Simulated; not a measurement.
# Cost against accuracy in the optics of WSeS (model structure)

Settings are changed, step by step, from a base run on WSeS (model structure). The structure is a model built here, which may or may not match a known phase.

Main program and level: unnamed code; DFT, PBE, plane-wave PAW, default files, scalar-relativistic, independent-particle optical response without local fields.

**1. The starting structure**

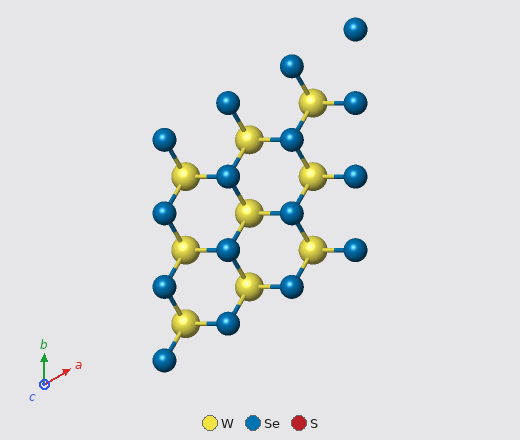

The starting structure, seen from above (tungsten yellow, selenium blue, sulfur red). 3×3×1 cells are drawn. Bonds to atoms that aren't drawn are left out. S lies hidden behind other atoms in this view. Some periodic images of atoms are drawn too.

The cell holds 3 atoms: 1 W, 1 Se and 1 S. Cell: a = 3.273 Å, b = 3.273 Å, c = 30.288 Å, α = 90.0°, β = 90.0°, γ = 60.0°. The S of the upper face replaced by Se in a single layer of WS2. Vacuum lies along c. The height across the vacuum is the one that the program set for its solve, not the one typed.

**2. Relaxation**

Spectra hang on bond lengths, so the cell is first brought to its minimum.

This step: DFT, PBE, plane-wave PAW, default files, scalar-relativistic, relaxation.

input.yaml reads:

```yaml
crystal:
  lattice:
    - [3.27260484, 0.0, 0.0]
    - [1.63630242, 2.83415893, 0.0]
    - [0.0, 0.0, 19.130357]
  atoms:
    - { symbol: W, position: [0.33333333, 0.33333333, 0.4989817] }
    - { symbol: Se, position: [0.0, 0.0, 0.58478563] }
    - { symbol: S, position: [0.0, 0.0, 0.41521437] }
  periodic: [true, true, false]
kpoints:
  mp_grid: { grid: [9, 9, 1] }
scf:
  occupations: { method: fermi_dirac, width: 0.05 }
hamiltonian:
  xc: pbe
  pseudopotentials: { kind: paw }
output:
  forces: true
  stress: true
relax:
  f_tol: 0.02
  max_steps: 50
  cell: {}
```

Launch:

```sh
$ dft run input.yaml --threads 4 --pin off --max-ram 8192MiB --backend cpu --events-out ev --progress --plain --runs-dir out
```

Numbers of over 12 decimals in the logs are rounded to 6 here.

What it wrote:

```text
[...]
F+E_penalty+E_count = -16758.01820909 eV   max|allowed force component| = 7.135e-3 eV/Å   (the final SCF, on the basis selected at the relaxed cell)
  cell:  # Å, volume = 277.4427 Å³
    - [3.252270, 0, 0]
    - [1.626135, 2.816549, 0]
    - [0, 0, 30.287917]
  atoms:
    - { symbol: W, position: [0.333333, 0.333333, 0.313662] }
    - { symbol: Se, position: [-4.7729779775265075e-17, -7.093091557704896e-17, 0.370215] }
    - { symbol: S, position: [-4.7871352674490706e-17, -7.093091557704896e-17, 0.262904] }
[key lines of the parts left out:]
SCF converged after 7 iterations
Free energy (F): -16758.018209 eV
Fermi energy:    -4.571861 eV
P = ½ c Tr σ = 0.0090 N/m
```

Elapsed: 7.1 s, on 4 threads of AMD EPYC 7R13 (Zen 3), shared host; peak memory 0.64 GiB.

With the open boundary the program solves in a cell lengthened to 30.3 Å along the normal; volumes below are of that cell.

Relaxation path:

| step | energy less that of the first step (eV) | largest force component (eV/Å) | volume (Å³) |
| --- | --- | --- | --- |
| 1 | 0.0000 | 1.9869 | 280.92 |
| 2 | -0.0439 | 1.2102 | 276.93 |
| 3 | -0.0715 | 0.0499 | 278.03 |
| 4 | -0.0716 | 0.0072 | 277.44 |
| 5* | -0.0715 | 0.0071 | 277.44 |

Relaxation steps marked * repeat the geometry before them on a plane-wave basis chosen anew for their cell, so energy and pressure can jump there.

Forces are held to the 6 operations that the run works with; a distortion that breaks them can't arise in this run.

| cell as run | before | after | change |
| --- | --- | --- | --- |
| a (Å) | 3.273 | 3.252 | -0.6 % |
| b (Å) | 3.273 | 3.252 | -0.6 % |

The atoms that moved most (Å, along periodic axes as changes of fractional coordinates times the final cell, across vacuum about the mean position):

| atom | dx | dy | dz | length |
| --- | --- | --- | --- | --- |
| W1 | 0.000 | 0.000 | -0.046 | 0.046 |
| Se2 | 0.000 | 0.000 | 0.026 | 0.026 |
| S3 | 0.000 | 0.000 | 0.020 | 0.020 |

Final coordinates:

```
W Se S
1.0
     3.25227    0.00000    0.00000
     1.62614    2.81655    0.00000
     0.00000    0.00000   30.28792
W Se S
1 1 1
Direct
  0.33333 0.33333 0.31366
  0.00000 0.00000 0.37022
  0.00000 0.00000 0.26290
```

The relaxation ends with a largest force component of 0.0071 eV/Å.

**3. Spectrum**

The spectrum is a sum over vertical transitions between filled and empty bands at the fixed density, so many empty bands are needed.

This step: DFT, PBE, plane-wave PAW, default files, scalar-relativistic, independent-particle optical response without local fields.

input.yaml reads:

```yaml
crystal:
  lattice:
    - [3.2522701324, 0.0, 0.0]
    - [1.6261350662, 2.8165485546, 0.0]
    - [0.0, 0.0, 30.2879174815]
  atoms:
    - { symbol: W, position: [0.3333333333, 0.3333333333, 0.3136624717] }
    - { symbol: Se, position: [0.0, 0.0, 0.3702151274] }
    - { symbol: S, position: [0.0, 0.0, 0.2629043999] }
  periodic: [true, true, false]
kpoints:
  mp_grid: { grid: [9, 9, 1] }
scf:
  occupations: { method: fixed }
hamiltonian:
  xc: pbe
  pseudopotentials: { kind: paw }
output:
  optics:
    e_range: [0, 15]
    de: 0.05
    sigma: 0.1
    nscf_kmesh: { grid: [18, 18, 1] }
    bands: { spectra_wanted_up_to: 15 }
```

What it wrote:

```text
[...]
Crystal: 3 atoms, lattice volume = 277.443 Å³
Basis set: ecut = 420 eV, 5525 PW (Γ)
Bands: 22, of which v1, the nominal top of the filled ones, is band 18 counted from 1 (17 counted from 0)
[...]
k-points: 12 of 81 (time reversal used)
[...]
SCF 1 converged in 12 iterations: F = -16758.018215 eV  dr2 = 1.73e-12
[...]
SCF converged after 12 iterations
Free energy (F): -16758.018215 eV
[...]
Fermi energy:    -5.423929 eV
[...]
(head of the table of spectra)
# eps_inf(xx yy zz) = 3.965146 3.965146 2.564319
# eps_inf_bands = all
# eps_inf_summed_bands(xx yy zz) = 3.952633 3.952633 2.552819
# eps_inf_completed(xx yy zz) = 3.965146 3.965146 2.564319
# k_sum = mesh_cells
# eps2_relative_error = 0.0011
# eps_inf_relative_error = 0.0038
# f_sum_n_eff(xx yy zz) = 22.383480 22.383480 22.591990 of n_electrons = 36.000000
# f_sum_n_eff_momentum_only(xx yy zz) = 21.437190 21.437190 21.609821
# n_bands = 69
# n_bands_set_by = photon_energy
# valid_up_to_ev = 21.864856
# evaluated_top_ev = 99.500000
# all_electron_strengths = true
# band_completion = completed
# lanczos_steps = 7
# wanted_up_to_ev = 15.000000
# change_inside_cells = 0.0002 (estimated)
```

It took 42 s on 4 threads; peak memory 1.5 GiB.

This step gave:

* static polarisability along x: 7.147 Å
* onset (0.5 % absorbance, or the direct gap if higher): 1.698 eV
* strongest absorbance peak: 4.019 eV
* peak absorbance: 20.61 %
* least direct gap on the mesh: 1.698 eV
* bands summed: 69
* spectra valid up to: 21.86 eV
* program's estimate of the k-sum error in Im epsilon: 0.11 %
* electrons in the f-sum: 22.38

The absorbance of the free sheet, E ∥ x or y has structure finer than the step of the table below, so its rows give means over 0.5 eV, whole bins alone (the curve runs from 0 to 15 eV). Peaks (eV: height): 3.05: 20.4, 4.00: 20.6, 5.35: 17.9, 6.40: 18.9, 7.05: 18.1, 8.20: 11.2, 10.90: 14.9.

Table of absorbance of the free sheet, E ∥ x or y by photon energy; means over each step:

| photon energy (eV) | absorbance of the free sheet, E ∥ x or y (%) |
| --- | --- |
| 1.0 | 0 |
| 1.5 | 0.555 |
| 2.0 | 4.24 |
| 2.5 | 11.8 |
| 3.0 | 17.3 |
| 3.5 | 14.8 |
| 4.0 | 18.5 |
| 4.5 | 16.5 |
| 5.0 | 13.8 |
| 5.5 | 16.6 |
| 6.0 | 15.0 |
| 6.5 | 16.3 |
| 7.0 | 14.9 |
| 7.5 | 8.64 |
| 8.0 | 10.5 |
| 8.5 | 9.12 |
| 9.0 | 9.97 |
| 9.5 | 11.5 |
| 10.0 | 12.2 |
| 10.5 | 13.2 |
| 11.0 | 13.8 |
| 11.5 | 11.7 |
| 12.0 | 10.5 |
| 12.5 | 10.8 |
| 13.0 | 9.41 |
| 13.5 | 7.84 |
| 14.0 | 7.86 |
| 14.5 | 7.33 |

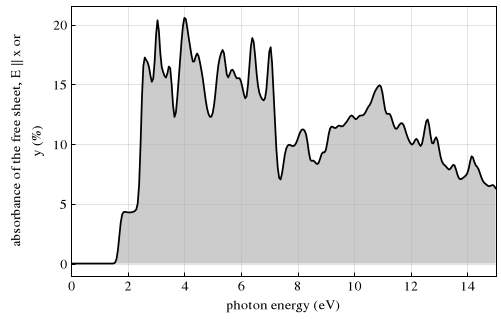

Absorbance of the free sheet, E ∥ x or y against photon energy.

**4. Spin-orbit coupling**

Spin-orbit coupling splits p, d and f bands, most on heavy atoms, and doubles the states to solve for.

This step: DFT, PBE, plane-wave PAW, default files, with spin-orbit coupling, independent-particle optical response without local fields.

input.yaml: that of step 3 with these lines changed.

```diff
@@ -16,3 +16,6 @@
   xc: pbe
-  pseudopotentials: { kind: paw }
+  pseudopotentials: { kind: paw_fr }
+magnetization:
+  noncollinear: true
+  spin_orbit: true
 output:
```

What it wrote:

```text
[...]
Crystal: 3 atoms, lattice volume = 277.443 Å³
Basis set: ecut = 420 eV, 5525 PW (Γ)
Bands: 44, of which v1, the nominal top of the filled ones, is band 36 counted from 1 (35 counted from 0)
[...]
k-points: 12 of 81 (time reversal used)
[...]
SCF 1 converged in 15 iterations: F = -16782.785028 eV  dr2 = 4.53e-12
[...]
SCF converged after 15 iterations
Magnetization: |M| = 0.0000 μB,  M = (+0.0000, +0.0000, +0.0000) μB
[...]
Free energy (F): -16782.785028 eV
[...]
Fermi energy:    -5.187826 eV
[...]
(head of the table of spectra)
# eps_inf(xx yy zz) = 4.003927 4.003927 2.568205
# eps_inf_bands = all
# eps_inf_summed_bands(xx yy zz) = 3.991508 3.991508 2.556782
# eps_inf_completed(xx yy zz) = 4.003927 4.003927 2.568205
# k_sum = mesh_cells
# eps2_relative_error = 0.0006
# eps_inf_relative_error = 0.0038
# f_sum_n_eff(xx yy zz) = 22.390670 22.390670 22.597173 of n_electrons = 36.000000
# f_sum_n_eff_momentum_only(xx yy zz) = 21.492912 21.492912 21.665018
# n_bands = 139
# n_bands_set_by = photon_energy
# valid_up_to_ev = 21.884706
# evaluated_top_ev = 99.350000
# all_electron_strengths = true
# band_completion = completed
# lanczos_steps = 7
# wanted_up_to_ev = 15.000000
# change_inside_cells = 0.0002 (estimated)
```

It took 5.4 min on 4 threads; peak memory 3.1 GiB; 20 min of CPU time.

Numbers from this step:

```
static polarisability along x                         : 7.240 Å
onset (0.5 % absorbance, or the direct gap if higher) : 1.429 eV
strongest absorbance peak                             : 3.920 eV
peak absorbance                                       : 18.95 %
least direct gap on the mesh                          : 1.429 eV
bands summed                                          : 139
spectra valid up to                                   : 21.88 eV
program's estimate of the k-sum error in Im epsilon   : 0.06 %
electrons in the f-sum                                : 22.39
```

The absorbance of the free sheet has structure finer than the step of the table below, so its rows give means over 0.5 eV, whole bins alone (the curve runs from 0 to 15 eV). Peaks (eV: height): base run 3.05: 20.4, 4.00: 20.6, 5.35: 17.9, 6.40: 18.9, 7.05: 18.1, 8.20: 11.2, 10.90: 14.9; spin-orbit coupling 3.10: 18.0, 3.90: 18.9, 5.40: 17.5, 7.05: 16.7, 8.15: 11.6, 10.80: 14.3.

The runs together. The absorbance of the free sheet by photon energy; means over each step:

| photon energy (eV) | base run (%) | spin-orbit coupling (%) |
| --- | --- | --- |
| 1.0 | 0 | 1.8e-4 |
| 1.5 | 0.555 | 1.26 |
| 2.0 | 4.24 | 3.98 |
| 2.5 | 11.8 | 12.7 |
| 3.0 | 17.3 | 16.5 |
| 3.5 | 14.8 | 14.9 |
| 4.0 | 18.5 | 16.9 |
| 4.5 | 16.5 | 16.2 |
| 5.0 | 13.8 | 14.7 |
| 5.5 | 16.6 | 16.4 |
| 6.0 | 15.0 | 15.2 |
| 6.5 | 16.3 | 16.2 |
| 7.0 | 14.9 | 14.6 |
| 7.5 | 8.64 | 9.32 |
| 8.0 | 10.5 | 10.8 |
| 8.5 | 9.12 | 9.24 |
| 9.0 | 9.97 | 9.80 |
| 9.5 | 11.5 | 11.8 |
| 10.0 | 12.2 | 12.4 |
| 10.5 | 13.2 | 13.1 |
| 11.0 | 13.8 | 13.5 |
| 11.5 | 11.7 | 11.8 |
| 12.0 | 10.5 | 10.4 |
| 12.5 | 10.8 | 10.6 |
| 13.0 | 9.41 | 9.61 |
| 13.5 | 7.84 | 7.81 |
| 14.0 | 7.86 | 7.76 |
| 14.5 | 7.33 | 7.44 |

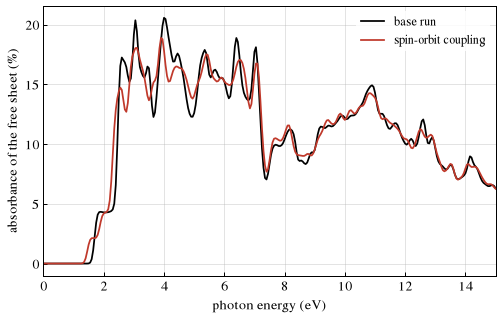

Absorbance of the free sheet against photon energy.

The static polarisability goes from 7.15 to 7.24 Å, the least direct gap goes from 1.70 to 1.43 eV, the onset goes from 1.70 to 1.43 eV and the strongest peak goes from 4.02 to 3.92 eV, at 7.7 times the base run's time.

**5. Line width, 0.3 eV**

The broadening is typed; it stands in for lifetimes and for the finite mesh, and it sets peak heights.

This step: DFT, PBE, plane-wave PAW, default files, scalar-relativistic, independent-particle optical response without local fields.

input.yaml: that of step 4 with these lines changed.

```diff
@@ -16,6 +16,3 @@
   xc: pbe
-  pseudopotentials: { kind: paw_fr }
-magnetization:
-  noncollinear: true
-  spin_orbit: true
+  pseudopotentials: { kind: paw }
 output:
@@ -24,3 +21,3 @@
     de: 0.05
-    sigma: 0.1
+    sigma: 0.3
     nscf_kmesh: { grid: [18, 18, 1] }
```

What it wrote:

```text
[...]
Crystal: 3 atoms, lattice volume = 277.443 Å³
Basis set: ecut = 420 eV, 5525 PW (Γ)
Bands: 22, of which v1, the nominal top of the filled ones, is band 18 counted from 1 (17 counted from 0)
[...]
k-points: 12 of 81 (time reversal used)
[...]
SCF 1 converged in 12 iterations: F = -16758.018215 eV  dr2 = 1.73e-12
[...]
SCF converged after 12 iterations
Free energy (F): -16758.018215 eV
[...]
Fermi energy:    -5.423929 eV
[...]
(head of the table of spectra)
# eps_inf(xx yy zz) = 3.976387 3.976387 2.566097
# eps_inf_bands = all
# eps_inf_summed_bands(xx yy zz) = 3.964667 3.964667 2.555350
# eps_inf_completed(xx yy zz) = 3.976387 3.976387 2.566097
# k_sum = mesh_cells
# eps2_relative_error = 0.0072
# eps_inf_relative_error = 0.0039
# f_sum_n_eff(xx yy zz) = 22.539426 22.539426 22.747026 of n_electrons = 36.000000
# f_sum_n_eff_momentum_only(xx yy zz) = 21.545302 21.545302 21.714641
# n_bands = 73
# n_bands_set_by = photon_energy
# valid_up_to_ev = 22.377133
# evaluated_top_ev = 100.800000
# all_electron_strengths = true
# band_completion = completed
# lanczos_steps = 6
# wanted_up_to_ev = 15.000000
# change_inside_cells = 0.0003 (estimated)
```

Run time: 39 s. Hardware: 4 threads; peak memory 1.4 GiB.

Read-outs, printed or worked out from the files:

- static polarisability along x: 7.174 Å
- onset (0.5 % absorbance, or the direct gap if higher): 1.698 eV
- strongest absorbance peak: 4.115 eV
- peak absorbance: 18.38 %
- least direct gap on the mesh: 1.698 eV
- bands summed: 73
- spectra valid up to: 22.38 eV
- program's estimate of the k-sum error in Im epsilon: 0.72 %
- electrons in the f-sum: 22.54

The absorbance of the free sheet has structure finer than the step of the table below, so its rows give means over 0.5 eV, whole bins alone (the curve runs from 0 to 15 eV). Peaks (eV: height): base run 3.05: 20.4, 4.00: 20.6, 5.35: 17.9, 6.40: 18.9, 7.05: 18.1, 8.20: 11.2, 10.90: 14.9; line width, 0.3 eV 4.10: 18.4, 5.45: 16.4, 10.85: 14.1.

The runs together. Absorbance of the free sheet against photon energy; means over each step:

| photon energy (eV) | base run (%) | line width, 0.3 eV (%) |
| --- | --- | --- |
| 0.5 | 0 | 0 |
| 1.0 | 0 | 0.00960 |
| 1.5 | 0.555 | 0.925 |
| 2.0 | 4.24 | 4.19 |
| 2.5 | 11.8 | 11.4 |
| 3.0 | 17.3 | 17.0 |
| 3.5 | 14.8 | 15.8 |
| 4.0 | 18.5 | 17.7 |
| 4.5 | 16.5 | 16.5 |
| 5.0 | 13.8 | 14.6 |
| 5.5 | 16.6 | 16.2 |
| 6.0 | 15.0 | 15.5 |
| 6.5 | 16.3 | 15.9 |
| 7.0 | 14.9 | 14.1 |
| 7.5 | 8.64 | 9.80 |
| 8.0 | 10.5 | 10.2 |
| 8.5 | 9.12 | 9.43 |
| 9.0 | 9.97 | 9.96 |
| 9.5 | 11.5 | 11.5 |
| 10.0 | 12.2 | 12.2 |
| 10.5 | 13.2 | 13.2 |
| 11.0 | 13.8 | 13.6 |
| 11.5 | 11.7 | 11.8 |
| 12.0 | 10.5 | 10.6 |
| 12.5 | 10.8 | 10.7 |
| 13.0 | 9.41 | 9.49 |
| 13.5 | 7.84 | 7.91 |
| 14.0 | 7.86 | 7.82 |
| 14.5 | 7.33 | 7.36 |

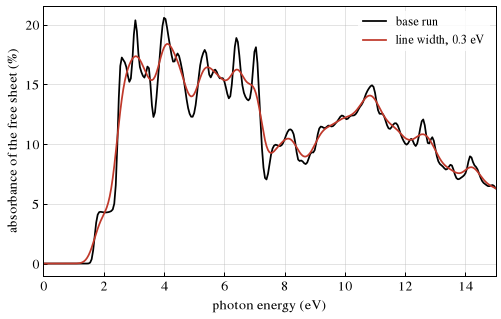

Absorbance of the free sheet, plotted against photon energy.

The static polarisability goes from 7.15 to 7.17 Å, the least direct gap stays at 1.70 eV, the onset stays at 1.70 eV and the strongest peak goes from 4.02 to 4.11 eV, at about the same cost.

**6. Another setting tried**

In this try the input is made faulty on purpose, to show what that does.

input.yaml: that of step 5 with these lines changed.

```diff
@@ -14,2 +14,3 @@
   occupations: { method: fixed }
+  max_iter: 60
 hamiltonian:
@@ -21,4 +22,5 @@
     de: 0.05
-    sigma: 0.3
+    sigma: 0.1
     nscf_kmesh: { grid: [18, 18, 1] }
     bands: { spectra_wanted_up_to: 15 }
+    nbands: true
```

What it wrote:

```text
Error: YAML parse error: error: line 26 column 5: unknown field `nbands`, expected one of e_range, de, sigma, scheme, scissors, drude_damping, nscf_kmesh, kdotp_interpolation, bands, direct_gap_floor, off_mesh_gap_check, smearing_carriers
  --> <input>:26:5
   |
24 |     nscf_kmesh: { grid: [18, 18, 1] }
25 |     bands: { spectra_wanted_up_to: 15 }
26 |     nbands: true
   |     ^ unknown field `nbands`, expected one of e_range, de, sigma, scheme, scissors, drude_damping, nscf_kmesh, kdotp_interpolation, bands, direct_gap_floor, off_mesh_gap_check, smearing_carriers
```

It took 0.03 s on 4 threads; peak memory 0.032 GiB.

The run ended with an error.

The program's message: “Error: YAML parse error: error: line 26 column 5: unknown field `nbands`, expected one of e_range, de, sigma, scheme, scissors, drude_damping, nscf_kmesh, kdotp_interpolation, bands, direct_gap_floor, …”

The change that led to it: output.optics.nbands = true.

The base run's input doesn't have this fault.

**7. Coarser mesh, 6×6×1**

The spectrum is a sum over the zone, so the mesh is the first thing to converge.

input.yaml: that of step 6 with these lines changed.

```diff
@@ -14,3 +14,2 @@
   occupations: { method: fixed }
-  max_iter: 60
 hamiltonian:
@@ -23,4 +22,3 @@
     sigma: 0.1
-    nscf_kmesh: { grid: [18, 18, 1] }
+    nscf_kmesh: { grid: [6, 6, 1] }
     bands: { spectra_wanted_up_to: 15 }
-    nbands: true
```

What it wrote:

```text
[...]
Crystal: 3 atoms, lattice volume = 277.443 Å³
Basis set: ecut = 420 eV, 5525 PW (Γ)
Bands: 22, of which v1, the nominal top of the filled ones, is band 18 counted from 1 (17 counted from 0)
[...]
k-points: 12 of 81 (time reversal used)
[...]
SCF 1 converged in 12 iterations: F = -16758.018215 eV  dr2 = 1.73e-12
[...]
SCF converged after 12 iterations
Free energy (F): -16758.018215 eV
[...]
Fermi energy:    -5.423929 eV
[...]
(head of the table of spectra)
# eps_inf(xx yy zz) = 3.965409 3.965409 2.564169
# eps_inf_bands = all
# eps_inf_summed_bands(xx yy zz) = 3.952889 3.952889 2.552745
# eps_inf_completed(xx yy zz) = 3.965409 3.965409 2.564169
# k_sum = mesh_cells
# eps2_relative_error = 0.0021
# eps_inf_relative_error = 0.0039
# f_sum_n_eff(xx yy zz) = 22.397410 22.397410 22.602897 of n_electrons = 36.000000
# f_sum_n_eff_momentum_only(xx yy zz) = 21.435020 21.435020 21.613146
# n_bands = 69
# n_bands_set_by = photon_energy
# valid_up_to_ev = 21.889841
# evaluated_top_ev = 99.600000
# all_electron_strengths = true
# band_completion = completed
# lanczos_steps = 7
# wanted_up_to_ev = 15.000000
# change_inside_cells = 0.0008 (estimated)
```

The job ended after 12 s (4 threads; peak memory 1 GiB; 45 s of CPU time).

This step gave:

- static polarisability along x: 7.147 Å
- strongest absorbance peak: 4.020 eV
- peak absorbance: 20.58 %
- bands summed: 69
- spectra valid up to: 21.89 eV
- program's estimate of the k-sum error in Im epsilon: 0.21 %
- electrons in the f-sum: 22.40

The absorbance of the free sheet has structure finer than the step of the table below, so its rows give means over 0.5 eV, whole bins alone (the curve runs from 0 to 15 eV). Peaks (eV: height): base run 3.05: 20.4, 4.00: 20.6, 5.35: 17.9, 6.40: 18.9, 7.05: 18.1, 8.20: 11.2, 10.90: 14.9; coarser mesh, 6×6×1 3.05: 20.3, 4.00: 20.5, 5.35: 17.8, 6.40: 18.9, 7.05: 18.1, 8.20: 11.2, 10.90: 14.9.

The runs together. The absorbance of the free sheet by photon energy; means over each step:

| photon energy (eV) | base run (%) | coarser mesh, 6×6×1 (%) |
| --- | --- | --- |
| 1.0 | 0 | 0 |
| 1.5 | 0.555 | 0.556 |
| 2.0 | 4.24 | 4.24 |
| 2.5 | 11.8 | 11.8 |
| 3.0 | 17.3 | 17.3 |
| 3.5 | 14.8 | 14.8 |
| 4.0 | 18.5 | 18.4 |
| 4.5 | 16.5 | 16.5 |
| 5.0 | 13.8 | 13.8 |
| 5.5 | 16.6 | 16.6 |
| 6.0 | 15.0 | 15.0 |
| 6.5 | 16.3 | 16.3 |
| 7.0 | 14.9 | 14.9 |
| 7.5 | 8.64 | 8.64 |
| 8.0 | 10.5 | 10.5 |
| 8.5 | 9.12 | 9.13 |
| 9.0 | 9.97 | 9.96 |
| 9.5 | 11.5 | 11.5 |
| 10.0 | 12.2 | 12.2 |
| 10.5 | 13.2 | 13.2 |
| 11.0 | 13.8 | 13.8 |
| 11.5 | 11.7 | 11.7 |
| 12.0 | 10.5 | 10.5 |
| 12.5 | 10.8 | 10.8 |
| 13.0 | 9.41 | 9.41 |
| 13.5 | 7.84 | 7.84 |
| 14.0 | 7.86 | 7.85 |
| 14.5 | 7.33 | 7.33 |

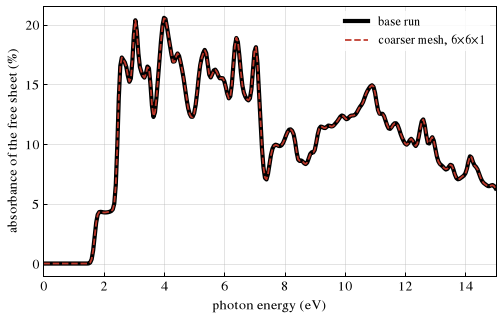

Absorbance of the free sheet against photon energy.

The static polarisability stays at 7.15 Å, the least direct gap stays at 1.70 eV, the onset stays at 1.70 eV and the strongest peak stays at 4.02 eV, in 29 % of the base run's time.

(Continued in part 2 of 2.)

[Logs are printed without paths, hosts, clocks, repeated set-up lines and the standing remarks that a program may print on its own settings, such as how far it seeks lower states.]

[Hosts, paths, dates, database ids (printed as entryN), source tags and the programs' standing remarks are cut or masked in the printed files.]
